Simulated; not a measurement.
# The crystal structure of LuSb

LuSb in the cubic space group Fm3̄m, with a = 5.995 Å. This is the relaxed structure, by PBEsol.

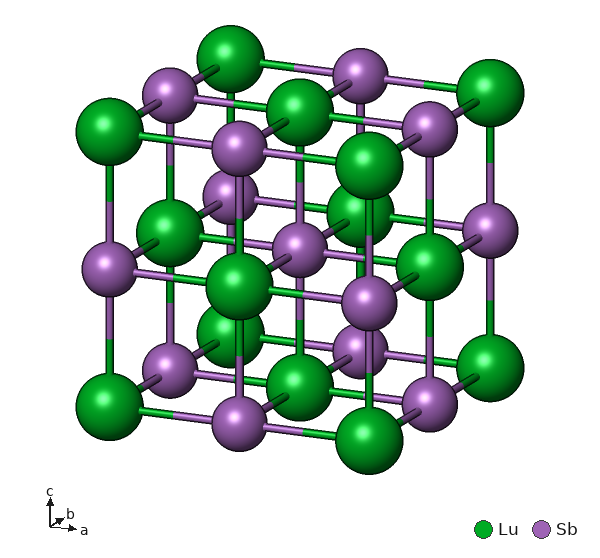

An atom on a face belongs half to this cell, one on an edge a quarter and one at a corner an eighth, since the neighbouring cells share it. That gives:

| element | place | drawn | share of each | atoms |
| --- | --- | --- | --- | --- |
| Lu | at a corner | 8 | 1/8 | 1 |
| Lu | on a face | 6 | 1/2 | 3 |
| Sb | on an edge | 12 | 1/4 | 3 |
| Sb | inside | 1 | 1 | 1 |

So the cell holds 4 Lu and 4 Sb, which is four formula units of LuSb.

Its volume is 215.43 Å³ and the atoms in it weigh 1186.91 u, so the density is 1186.91 × 1.6605 / 215.43 = 9.15 g/cm³.

Measured cost: 11 s on 4 threads of Arm Neoverse N1, shared host (cell relaxation, PBEsol, LuSb, 2 atoms, k-mesh 10×10×10, cutoff 420 eV).
